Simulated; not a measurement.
# TlCl2O2: from a guess to a relaxed structure, part 2 of 4

Aim: relax a trial structure of TlCl2O2 and see where it ends.

DFT PBE, scalar-relativistic, plane waves, PAW. Earlier steps stand in the parts before.

## Step 3: Coarse relaxation

input.yaml

```yaml
crystal:
  lattice:
    - [3.61449957, 0.0, 0.0]
    - [0.0, 3.61449957, 0.0]
    - [0.0, 0.0, 19.0]
  atoms:
    - { symbol: Tl, position: [0.0, 0.0, 0.50235131] }
    - { symbol: Cl, position: [0.0, 0.0, 0.37762032] }
    - { symbol: Cl, position: [0.0, 0.0, 0.62237968] }
    - { symbol: O, position: [0.0, 0.5, 0.50013597] }
    - { symbol: O, position: [0.5, 0.0, 0.50013597] }
  periodic: [true, true, false]
basis:
  ecutwfc: 420
kpoints:
  mp_grid: { grid: [6, 6, 1] }
hamiltonian:
  xc: pbe
scf:
  occupations: { method: gaussian, width: 0.1 }
  lower_state_search: "off"
output:
  forces: true
  stress: true
  eigenvalues: true
relax:
  adjacent_minimum: "off"
  f_tol: 0.04
  max_steps: 70
  cell: { stress_2d_tol: 0.16 }
```

On the command line:

```console
dft run input.yaml --threads 1 --pin off --max-ram 2560MiB --backend cpu --events-out ev --progress --plain --runs-dir out
```

Standard output:

```text
Warning: crystal.periodic: the lattice vector that does not repeat stood 0.000° off the slab's normal, 19.000 Å along it as the deck builds it. The run solves the slab on a vector along the normal, 33.101 Å long, with every atom where it was (on the deck's vector they left 14.35 Å outside them, and the widest stretch free of ions among them is 2.33 Å). A fractional position that the run reports is one of the run's cell, which starts as this one, and not of the deck's: it goes into a deck with that cell's vectors. The slab on that cell runs as it stands in a deck that lists each atom with its symbol and moment, types crystal.periodic and leaves out crystal.checkpoint, crystal.saddle_side, crystal.structure_sha256, crystal.space_group, crystal.setting, crystal.reduce_to_primitive, crystal.supercell, crystal.defects and each atom's wyckoff. Where those keys changed the vectors of the plane, lay the indices of each lattice_plane and lattice_line anew on these rows. Along the normal they count this vector already. An outside_sphere can name other atoms there (type this run's as sites). In the order of the run's atom list the slab is: crystal.lattice: [[3.61449957, 0.0, 0.0], [0.0, 3.61449957, 0.0], [0.0, 0.0, 33.10085568]]; position: [0.0, 0.0, 0.2883513037328224]; position: [0.0, 0.0, 0.2167553053420038]; position: [0.0, 0.0, 0.35724798278084874]; position: [0.0, 0.5, 0.28707969128851235]; position: [0.5, 0.0, 0.28707969128851235];
Warning: RAYON_NUM_THREADS=1 ignored (pool sized by the plan → 1); use --threads N
crystal.periodic: the lattice vector that does not repeat stood 0.000° off the slab's normal, 19.000 Å along it as the deck builds it. The run solves the slab on a vector along the normal, 33.101 Å long, with every atom where it was (on the deck's vector they left 14.35 Å outside them, and the widest stretch free of ions among them is 2.33 Å). A fractional position that the run reports is one of the run's cell, which starts as this one, and not of the deck's: it goes into a deck with that cell's vectors. The slab on that cell runs as it stands in a deck that lists each atom with its symbol and moment, types crystal.periodic and leaves out crystal.checkpoint, crystal.saddle_side, crystal.structure_sha256, crystal.space_group, crystal.setting, crystal.reduce_to_primitive, crystal.supercell, crystal.defects and each atom's wyckoff. Where those keys changed the vectors of the plane, lay the indices of each lattice_plane and lattice_line anew on these rows. Along the normal they count this vector already. An outside_sphere can name other atoms there (type this run's as sites). In the order of the run's atom list the slab is: crystal.lattice: [[3.61449957, 0.0, 0.0], [0.0, 3.61449957, 0.0], [0.0, 0.0, 33.10085568]]; position: [0.0, 0.0, 0.2883513037328224]; position: [0.0, 0.0, 0.2167553053420038]; position: [0.0, 0.0, 0.35724798278084874]; position: [0.0, 0.5, 0.28707969128851235]; position: [0.5, 0.0, 0.28707969128851235];
Engine: dft, x86_64-unknown-linux-gnu
Pseudopotentials: kind: paw
Pseudopotential: Tl, paw, valence charge 13, recommended cutoff 420 eV (normal), Tl.paw
Pseudopotential: Cl, paw, valence charge 7, recommended cutoff 420 eV (normal), Cl.paw
Pseudopotential: O, paw, valence charge 6, recommended cutoff 420 eV (normal), O.paw
Functional definition: PBE
  parameter kappa = 0.804
  parameter beta = 0.06672455060314922
  exchange = pbe_x(kappa = kappa, mu = beta*pi^2/3)
  correlation = pbe_c(beta = beta)
Crystal: 5 atoms, lattice volume = 432.450 Å³
Basis set: ecut = 420 eV, 8439 PW (Γ), exchange–correlation on 50×50×450 points (8 copies of the dense FFT grid, shifted against one another)
Bands: 25, of which v1, the nominal top of the filled ones, is band 20 counted from 1 (19 counted from 0)
Symmetry: 8 space group operations
Space group: P4mm (ITA 99), of the structure as read, at distance tolerance 7.6e-5 Å
k-points: 10 of 36
Non-local potential: Tl, projectors of the file, l = 0: 2, l = 1: 2, l = 2: 2, l = 3: 1
Non-local potential: Cl, projectors of the file, l = 0: 2, l = 1: 2, l = 2: 2
Non-local potential: O, projectors of the file, l = 0: 2, l = 1: 2, l = 2: 1
PAW form: soft (Blöchl's): semilocal exchange-correlation on the pseudo side does not see the compensation charge
PAW one-centre angular grid: Tl, 590 points (default); XC on 64 Gauss nodes
PAW one-centre angular grid: Cl, 110 points (default); XC on 64 Gauss nodes
PAW one-centre angular grid: O, 110 points (default); XC on 64 Gauss nodes
Initial density: superposition of atomic densities (neutral atoms: chi_scale 0, normalization atom), corrected by the library's trained network
Initial wavefunctions: pseudopotential atomic-orbital guess
Functional: x = pbe(κ = 0.804, μ = 0.2195149727645171), c = pbe(β = 0.06672455060314922)
SCF iter   1: F=—  HF=-14726.620485 eV  |F-HF|=—  |Δ(HF+E_count)|=         —  Δρ=2.50e-2  dr2=8.24e0  ethr=1.77e-3  ⟨swp⟩=10.7  Hψ=1948  notcnv=0
preconditioner: auto → LDOS  [metal: Δε(μ)=0.032 eV  Ē_g=14.286 eV  σ=0.100 eV  W_gap=0.18  n_scr=38 (ndim 8)  ℏωp=11.2 eV  f_vac=0.768  D(μ)=6.20/eV (n_scr^D=16)  β→1.0]
SCF iter   2: F=—  HF=-14727.336613 eV  |F-HF|=—  |Δ(HF+E_count)|=   7.16e-1  Δρ=4.45e-2  dr2=1.43e1  ethr=1.77e-3  ⟨swp⟩=4.7  Hψ=682  notcnv=0  defer=9
SCF iter   3: F=—  HF=-14726.193991 eV  |F-HF|=—  |Δ(HF+E_count)|=    1.14e0  Δρ=2.50e-2  dr2=5.20e0  ethr=1.77e-3  ⟨swp⟩=3.8  Hψ=605  notcnv=0  defer=7
SCF iter   4: F=—  HF=-14725.932100 eV  |F-HF|=—  |Δ(HF+E_count)|=   2.62e-1  Δρ=1.68e-2  dr2=7.49e0  ethr=1.77e-3  ⟨swp⟩=4.0  Hψ=638  notcnv=0  defer=9
SCF iter   5: F=—  HF=-14725.871898 eV  |F-HF|=—  |Δ(HF+E_count)|=   6.02e-2  Δρ=1.34e-2  dr2=4.64e0  ethr=1.77e-3  ⟨swp⟩=1.7  Hψ=313  notcnv=0  defer=8
SCF iter   6: F=—  HF=-14725.814678 eV  |F-HF|=—  |Δ(HF+E_count)|=   5.72e-2  Δρ=7.21e-3  dr2=4.62e-1  ethr=1.77e-3  ⟨swp⟩=4.4  Hψ=505  notcnv=0  defer=8
SCF iter   7: F=—  HF=-14725.817937 eV  |F-HF|=—  |Δ(HF+E_count)|=   3.26e-3  Δρ=4.71e-3  dr2=6.46e-1  ethr=1.18e-3  ⟨swp⟩=2.9  Hψ=383  notcnv=0  defer=9
SCF iter   8: F=—  HF=-14725.823885 eV  |F-HF|=—  |Δ(HF+E_count)|=   5.95e-3  Δρ=5.31e-3  dr2=5.46e-1  ethr=1.18e-3  ⟨swp⟩=2.4  Hψ=299  notcnv=0  defer=9
SCF iter   9: F=—  HF=-14725.802566 eV  |F-HF|=—  |Δ(HF+E_count)|=   2.13e-2  Δρ=3.67e-3  dr2=5.34e-1  ethr=1.18e-3  ⟨swp⟩=1.9  Hψ=257  notcnv=0  defer=9
SCF iter  10: F=—  HF=-14725.795212 eV  |F-HF|=—  |Δ(HF+E_count)|=   7.35e-3  Δρ=2.60e-3  dr2=2.38e-1  ethr=1.18e-3  ⟨swp⟩=1.3  Hψ=272  notcnv=0  defer=9
SCF iter  11: F=—  HF=-14725.790513 eV  |F-HF|=—  |Δ(HF+E_count)|=   4.70e-3  Δρ=8.66e-4  dr2=2.30e-2  ethr=6.10e-4  ⟨swp⟩=1.6  Hψ=255  notcnv=0  defer=9
SCF iter  12: F=—  HF=-14725.790268 eV  |F-HF|=—  |Δ(HF+E_count)|=   2.46e-4  Δρ=1.46e-4  dr2=1.24e-4  ethr=5.91e-5  ⟨swp⟩=1.2  Hψ=283  notcnv=0  defer=9
SCF iter  13: F=—  HF=-14725.790411 eV  |F-HF|=—  |Δ(HF+E_count)|=   1.43e-4  Δρ=1.26e-4  dr2=2.16e-4  ethr=3.19e-7  ⟨swp⟩=2.9  Hψ=495  notcnv=0  defer=9
SCF iter  14: F=—  HF=-14725.790458 eV  |F-HF|=—  |Δ(HF+E_count)|=   4.69e-5  Δρ=2.67e-4  dr2=1.65e-3  ethr=3.19e-7  ⟨swp⟩=2.7  Hψ=430  notcnv=0  defer=9  recentre
SCF iter  15: F=—  HF=-14725.790421 eV  |F-HF|=—  |Δ(HF+E_count)|=   3.71e-5  Δρ=4.06e-5  dr2=1.97e-5  ethr=3.19e-7  ⟨swp⟩=1.5  Hψ=258  notcnv=0  defer=9
SCF iter  16: F=—  HF=-14725.790137 eV  |F-HF|=—  |Δ(HF+E_count)|=   2.84e-4  Δρ=1.54e-5  dr2=2.38e-6  ethr=5.06e-8  ⟨swp⟩=2.5  Hψ=459  notcnv=0  defer=9
SCF iter  17: F=—  HF=-14725.790138 eV  |F-HF|=—  |Δ(HF+E_count)|=   1.27e-6  Δρ=6.29e-6  dr2=4.46e-7  ethr=6.09e-9  ⟨swp⟩=2.2  Hψ=395  notcnv=0  defer=9
iter 18 did not close the SCF: its close was put off until two iterations running show no level that it waits for move by more than its bar (scf_convergence_deferred on its scf_iter line)
SCF iter  18: F=-14725.790138 eV  HF=-14725.790138 eV  |F-HF|=3.79e-8  |Δ(HF+E_count)|=   2.36e-7  Δρ=2.70e-6  dr2=4.54e-8  ethr=2.56e-10  ⟨swp⟩=17.6  Hψ=1971  notcnv=0
iter 19 did not close the SCF: its close was put off until two iterations running show no level that it waits for move by more than its bar (scf_convergence_deferred on its scf_iter line)
SCF iter  19: F=-14725.790138 eV  HF=-14725.790138 eV  |F-HF|=2.34e-8  |Δ(HF+E_count)|=   4.85e-8  Δρ=5.91e-7  dr2=2.54e-9  ethr=1.16e-10  ⟨swp⟩=5.5  Hψ=1112  notcnv=0
SCF iter  20: F=-14725.790138 eV  HF=-14725.790138 eV  |F-HF|=1.70e-8  |Δ(HF+E_count)|=   7.75e-9  Δρ=2.89e-7  dr2=5.48e-10  ethr=6.52e-12  ⟨swp⟩=3.4  Hψ=899  notcnv=0
SCF 1 converged in 20 iterations: F = -14725.790138 eV  dr2 = 5.48e-10
relax step   1: F+E_penalty+E_count = -14725.79013849 eV  Δ(F+E_penalty+E_count) = +0.000e0 eV  max|allowed force component| = 3.487e0 eV/Å  Δτ_max = 0.0000 Å  P = +34.475 N/m  Ω = 432.450 Å³  fix = [c, alpha, beta]  reactions: c +0.000 N/m  (20 SCF iters, dr2 threshold 1.00e-7 eV, accepted)
[... from here on, the SCF cycles and remarks between the steps are left out ...]
relax step   2: F+E_penalty+E_count = -14728.37752262 eV  Δ(F+E_penalty+E_count) = -2.587e0 eV  max|allowed force component| = 1.046e0 eV/Å  Δτ_max = 0.1805 Å  P = +16.796 N/m  Ω = 475.821 Å³  energy of the carried Pulay correction = -1.483e-2 eV  fix = [c, alpha, beta]  reactions: c +0.000 N/m  (13 SCF iters, dr2 threshold 5.00e-7 eV, accepted)
relax step   3: F+E_penalty+E_count = -14729.43828430 eV  Δ(F+E_penalty+E_count) = -1.061e0 eV  max|allowed force component| = 4.313e-1 eV/Å  Δτ_max = 0.0845 Å  P = +6.823 N/m  Ω = 521.076 Å³  energy of the carried Pulay correction = -2.888e-2 eV  fix = [c, alpha, beta]  reactions: c +0.000 N/m  (12 SCF iters, dr2 threshold 5.00e-7 eV, accepted)
relax step   4: F+E_penalty+E_count = -14729.88339940 eV  Δ(F+E_penalty+E_count) = -4.451e-1 eV  max|allowed force component| = 1.029e0 eV/Å  Δτ_max = 0.1527 Å  P = +1.115 N/m  Ω = 551.598 Å³  energy of the carried Pulay correction = -3.763e-2 eV  fix = [c, alpha, beta]  reactions: c +0.000 N/m  (13 SCF iters, dr2 threshold 5.00e-7 eV, accepted)
relax step   5: F+E_penalty+E_count = -14730.05783307 eV  Δ(F+E_penalty+E_count) = -1.744e-1 eV  max|allowed force component| = 7.491e-1 eV/Å  Δτ_max = 0.1951 Å  P = -2.736 N/m  Ω = 567.693 Å³  energy of the carried Pulay correction = -4.204e-2 eV  fix = [c, alpha, beta]  reactions: c -0.000 N/m  (14 SCF iters, dr2 threshold 5.00e-7 eV, accepted)
relax step   6: F+E_penalty+E_count = -14730.26278633 eV  Δ(F+E_penalty+E_count) = -2.050e-1 eV  max|allowed force component| = 3.160e-1 eV/Å  Δτ_max = 0.1256 Å  P = -1.262 N/m  Ω = 533.424 Å³  energy of the carried Pulay correction = -3.249e-2 eV  fix = [c, alpha, beta]  reactions: c -0.000 N/m  (8 SCF iters, dr2 threshold 5.00e-7 eV, accepted)
relax step   7: F+E_penalty+E_count = -14730.31006615 eV  Δ(F+E_penalty+E_count) = -4.728e-2 eV  max|allowed force component| = 1.015e-1 eV/Å  Δτ_max = 0.0531 Å  P = -0.509 N/m  Ω = 516.870 Å³  energy of the carried Pulay correction = -2.763e-2 eV  fix = [c, alpha, beta]  reactions: c -0.000 N/m  (8 SCF iters, dr2 threshold 5.00e-7 eV, accepted)
relax step   8: F+E_penalty+E_count = -14730.32265137 eV  Δ(F+E_penalty+E_count) = -1.259e-2 eV  max|allowed force component| = 1.371e-1 eV/Å  Δτ_max = 0.0522 Å  P = -0.297 N/m  Ω = 504.732 Å³  energy of the carried Pulay correction = -2.396e-2 eV  fix = [c, alpha, beta]  reactions: c -0.000 N/m  (7 SCF iters, dr2 threshold 5.00e-7 eV, accepted)
relax step   9: F+E_penalty+E_count = -14730.32436401 eV  Δ(F+E_penalty+E_count) = -1.713e-3 eV  max|allowed force component| = 9.391e-2 eV/Å  Δτ_max = 0.0124 Å  P = +0.206 N/m  Ω = 500.897 Å³  energy of the carried Pulay correction = -2.278e-2 eV  fix = [c, alpha, beta]  reactions: c +0.000 N/m  (6 SCF iters, dr2 threshold 5.00e-7 eV, accepted)
relax step  10: F+E_penalty+E_count = -14730.32485211 eV  Δ(F+E_penalty+E_count) = -4.881e-4 eV  max|allowed force component| = 1.713e-2 eV/Å  Δτ_max = 0.0231 Å  P = +0.015 N/m  Ω = 501.819 Å³  energy of the carried Pulay correction = -2.307e-2 eV  fix = [c, alpha, beta]  reactions: c +0.000 N/m  (6 SCF iters, dr2 threshold 5.00e-7 eV, accepted)
relax step  11: F+E_penalty+E_count = -14730.39135485 eV  Δ(F+E_penalty+E_count) = -6.650e-2 eV  max|allowed force component| = 1.886e-2 eV/Å  Δτ_max = 0.0000 Å  P = +0.764 N/m  Ω = 501.819 Å³  fix = [c, alpha, beta]  reactions: c +0.000 N/m  stress off target by 7.64e-1 N/m on what of the cell is left free  SCF on the basis re-selected at this cell (its energy is not comparable with the rows above)  (9 SCF iters)
relax step  12: F+E_penalty+E_count = -14730.40141240 eV  Δ(F+E_penalty+E_count) = -1.006e-2 eV  max|allowed force component| = 2.670e-3 eV/Å  Δτ_max = 0.0361 Å  P = +0.352 N/m  Ω = 516.633 Å³  energy of the carried Pulay correction = -5.704e-3 eV  fix = [c, alpha, beta]  reactions: c +0.000 N/m  (7 SCF iters, dr2 threshold 5.00e-7 eV, accepted)
relax step  13: F+E_penalty+E_count = -14730.39950461 eV  Δ(F+E_penalty+E_count) = +1.908e-3 eV  max|allowed force component| = 1.283e-2 eV/Å  Δτ_max = 0.0284 Å  P = +0.005 N/m  Ω = 528.929 Å³  energy of the carried Pulay correction = -1.149e-2 eV  fix = [c, alpha, beta]  reactions: c +0.000 N/m  (7 SCF iters, dr2 threshold 1.44e-7 eV, accepted)
relax step  14: F+E_penalty+E_count = -14730.41208062 eV  Δ(F+E_penalty+E_count) = -1.258e-2 eV  max|allowed force component| = 1.180e-2 eV/Å  Δτ_max = 0.0000 Å  P = +0.048 N/m  Ω = 528.929 Å³  fix = [c, alpha, beta]  reactions: c +0.000 N/m  stress off target by 4.82e-2 N/m on what of the cell is left free  SCF on the basis re-selected at this cell (its energy is not comparable with the rows above)  (9 SCF iters)
basis re-selected at this cell: Δ(F+E_penalty+E_count) = -1.258e-2 eV, ΔP = +0.043 N/m vs the last step (what re-selecting the basis moved, of the pressure what is left beyond the Pulay correction that the steps carried, after the strain that the cell walked since its last selection, with what the two solves' SCF thresholds leave and, on support functions, any second-order correction that the steps lacked; it is no measure of the basis error at this ecutwfc). This SCF's stress stands 4.82e-2 N/m from its target on what of the cell is left free (relax.cell.stress_2d_tol is 1.60e-1 N/m) and its largest allowed force component is 1.18e-2 eV/Å (relax.f_tol is 4.00e-2 eV/Å): within both
SCF converged after 9 iterations
Free energy (F): -14730.412081 eV
Harris-Foulkes:  -14730.412081 eV  (|F-HF|=3.27e-11)
Internal energy: -14730.361902 eV  (E = F + TS)
E sigma→0 (E₀):  -14730.386991 eV
Entropy (-TS):   -0.050179 eV (-10.036 meV/atom)
Fermi energy:    -8.009356 eV
--- Per-component energies (eV) ---
  E_band       = -554.228323
  E_kinetic    = 996.588939
  E_local      = -57351.871568  (includes V_loc(G=0)·N_el)
  E_nonlocal   = 472.722347
  E_hartree    = 28118.158778
  E_xc         = -581.088871
  E_vxc        = -559.806904  (∫ρ·V_xc dr)
  E_paw        = -11804.835509  (= ΣΔE_a)
  E_vpaw       = -348.183947  (= ΣTr[D̂ρ^β])
  E_aug_tail   = 0.004718  (compensation charges beyond the density's cutoff)
  E_ewald      = 25419.959265
  E_smearing   = -0.050179  (= −TS)
  E_closure    = -0.000000  (closes the sum)
  Σ components = -14730.412081   (vs F -14730.412081, Δ=0.00e0)
--- Forces (eV/Å), atoms counted from 1 ---
  atom   1  Tl     0.00000000     0.00000000     0.01179987
  atom   2  Cl    -0.00000000    -0.00000000    -0.00177085
  atom   3  Cl    -0.00000000    -0.00000000    -0.00625480
  atom   4  O     -0.00000000    -0.00000000    -0.00188789
  atom   5  O     -0.00000000    -0.00000000    -0.00188789
  max |Σ_I F_I| component: 1.55e-6 eV/Å
--- 2D stress c σ (N/m, compression-positive) ---
        0.048185      -0.000000      -0.000000
       -0.000000       0.048185       0.000000
       -0.000000       0.000000       0.000000
  P = ½ c Tr σ = 0.0482 N/m
--- Band table (eV; the first three rows and the last of 10) ---
  k-point 0: bands = ["-25.0543", "-24.2506", "-21.1297", "-20.9531", "-17.7816", "-17.7816", "-17.3831", "-17.3784", "-16.8455", "-11.8388", "-10.5420", "-10.5420", "-9.4308", "-8.6088", "-8.3300", "-8.3003", "-8.3003", "-8.2694", "-8.2694", "-8.0393", "-8.0393", "-5.1792", "-1.1837 (-1.1837°)", "-0.5785", "0.0099"]
[... 3 lines left out ...]
  ° read free of the cell's end (the report's vacuum.weakly_bound_levels)
--- Relaxed structure (12 steps of the walk, 12 accepted, 2 SCFs on fresh bases) ---
  F+E_penalty+E_count = -14730.41208062 eV   max|allowed force component| = 1.180e-2 eV/Å   (the final SCF, on the basis selected at the relaxed cell)
  cell:  # Å, volume = 528.9286 Å³
    - [3.997411992078413, 0.0, 7.94384248454239e-128]
    - [0.0, 3.997411992078413, 0.0]
    - [7.2748102063127454e-127, 0.0, 33.10085568]
  atoms:
    - { symbol: Tl, position: [3.33720885819342e-33, 0.0, 0.30036328308437793] }
    - { symbol: Cl, position: [9.043532956102237e-33, 0.0, 0.21432846245642573] }
    - { symbol: Cl, position: [-1.2441351734681967e-32, 0.0, 0.37455950298816704] }
    - { symbol: O, position: [-9.457478731048293e-33, 0.5000000000000001, 0.27363136295186463] }
    - { symbol: O, position: [0.5000000000000001, 0.0, 0.27363136295186463] }
```

It took 7 min on 1 thread of Intel Xeon at 2.50GHz (Skylake/Cascade Lake), shared host; peak memory 0.62 GiB.

Relaxation path:

```
step  energy from step 1 (eV/cell)  largest force component (eV/Å)  area (Å²)
   1                        0.0000                          3.4870     13.065
   2                       -2.5874                          1.0457     14.375
   3                       -3.6481                          0.4313     15.742
   4                       -4.0933                          1.0288     16.664
   5                       -4.2677                          0.7491     17.150
   6                       -4.4726                          0.3160     16.115
   7                       -4.5199                          0.1015     15.615
   8                       -4.5325                          0.1371     15.248
   9                       -4.5342                          0.0939     15.132
  10                       -4.5347                          0.0171     15.160
  11                       -4.6012                          0.0189     15.160
  12                       -4.6113                          0.0027     15.608
  13                       -4.6094                          0.0128     15.979
  14                       -4.6219                          0.0118     15.979
```

Step 1 is the start. The plane-wave basis is chosen anew at steps 11, 14, where the geometry repeats and the energy can jump. The program itself set the box along c to 33.1 Å, to cut off the images.

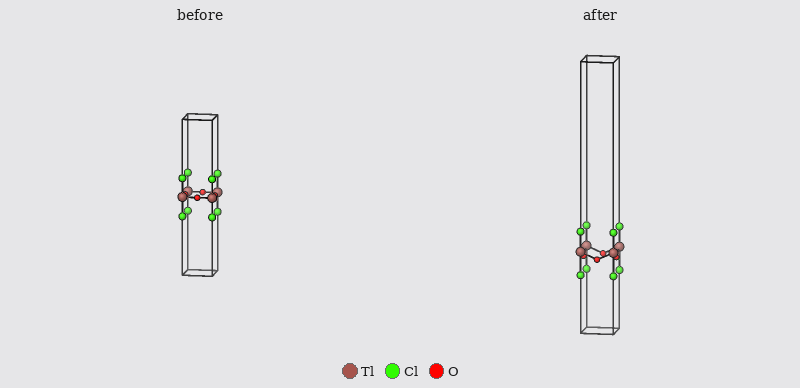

The sheet before (left) and after (right) the relaxation, at one scale.

```
                                               before          after
                                 a (Å)          3.614          3.997
                                 b (Å)          3.614          3.997
                                 γ (°)           90.0           90.0
                        area (Å²/atom)           2.61           3.20
thickness between outermost nuclei (Å)           4.65           5.30
                 shortest distance (Å)          1.808          2.186
                           layer group  p4mm (No. 55)  p4mm (No. 55)
```

[end of part 2 of 4]
